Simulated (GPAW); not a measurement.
Consider Al2CdS4 (I-4).

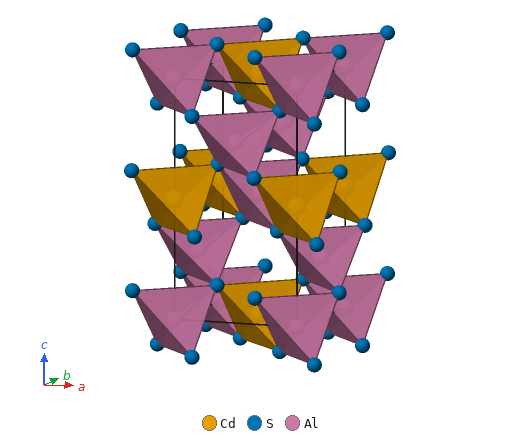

The structure (cadmium orange, sulfur blue, aluminium pink). Some periodic images of atoms are drawn too.

```
Cd S Al
1.0
    -2.78200    2.78200    5.16000
     2.78200   -2.78200    5.16000
     2.78200    2.78200   -5.16000
Cd S Al
1 4 2
Direct
  0.50000 0.50000 0.00000
  0.12000 0.63000 0.01000
  0.89000 0.88000 0.51000
  0.62000 0.11000 0.99000
  0.37000 0.38000 0.49000
  0.00000 0.00000 0.00000
  0.75000 0.25000 0.50000
```

Absorber: atom 2, with 1 Al at 2.35 Å, 1 Al at 2.36 Å and 1 Cd at 2.41 Å (distorted pyramidal, site symmetry 1). Method: GPAW, LDA, full core hole (charged cell), 7-atom cell with 5.6 Å between holes, 4×4×4 k points, dipole transitions, Gaussian full width 0.9 eV up to 4 eV, rising linearly to 3.5 eV at 25 eV.

Question: Where do the maxima of the S K edge fall?

Main maxima up to 24 eV above the zero (height): 1.9 eV (2.10), 4.8 eV (1.33) and 13.8 eV (0.96). A K edge sees empty p states on the absorber. The total-energy difference plus the lowest empty eigenvalue puts the zero at 2474.03 eV. One term is added: -16.82 eV, since the hole is spin-paired here and a spin-polarised one costs that much less in the free atom (computed apart). The photon energy is then 2457.21 eV. The functional and the charged cell's background leave an error in such absolute values: in the free atom LDA prices this hole 9.1 eV below PBE (computed apart), and PBE is itself good to a few eV.

The S K spectrum (energy from the lowest empty level; intensity scaled to a mean of 1 over the first 20 eV; polarised curves are means over the symmetry-equivalent atoms):

```tsv
E (eV)	isotropic	ε ⊥ c	ε ∥ c
-2.0	0.00	0.00	0.00
-0.5	0.00	0.00	0.00
1.0	0.73	0.83	0.52
2.5	1.61	1.60	1.64
4.0	1.22	1.24	1.18
5.5	1.17	1.18	1.15
7.0	1.08	1.12	1.00
8.5	0.80	0.70	0.99
10.0	0.76	0.74	0.80
11.5	0.82	0.87	0.71
13.0	0.95	0.97	0.90
14.5	0.95	0.97	0.93
16.0	0.96	0.95	0.97
17.5	0.92	0.91	0.95
19.0	0.85	0.86	0.84
20.5	0.79	0.81	0.77
22.0	0.79	0.80	0.76
23.5	0.80	0.81	0.77
25.0	0.81	0.81	0.82
26.5	0.85	0.83	0.91
28.0	0.89	0.85	0.97
29.5	0.87	0.84	0.93
31.0	0.83	0.82	0.84
```

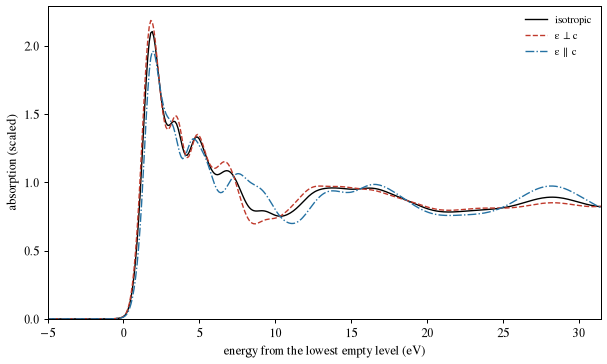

The S K edge.

The holes are only 5.6 Å apart, so the shape is probably not converged with cell size; no larger cell was run here. The mesh is coarse (0.32 Å⁻¹ between points), so small maxima may be mesh ripples. The structure is a published determination, not relaxed.

Wall times of the underlying runs (GPAW, LDA, Al2CdS4, 7 atoms, k-mesh 4×4×4, cutoff 430 eV), all on 4 MPI ranks of Intel Xeon Platinum 8488C (Sapphire Rapids), shared host:

| run | spectrum's k-mesh | empty bands | core hole | wall time |
| --- | --- | --- | --- | --- |
| SCF | – | – | – | 17 s |
| core-level spectrum | 4×4×4 | 98 | FCH | 53 s |

[Banner, clock and machine lines of the logs are left out without a mark of their own.]

[Logs are printed without paths, hosts, clocks, repeated set-up lines and the standing remarks that a program may print on its own settings, such as how far it seeks lower states.]

[Hosts, paths, dates, database ids (printed as entryN), source tags and the programs' standing remarks are cut or masked in the printed files.]

[Lists of maxima count a maximum above −3 eV only where it reaches 4 % of the highest in the window and stands out from its surroundings by 2 % of it (1.5 % where it reaches 55 %); shoulders and weaker maxima are passed over, and of the rest the first, up to two pre-edge ones and the few strongest are named.]
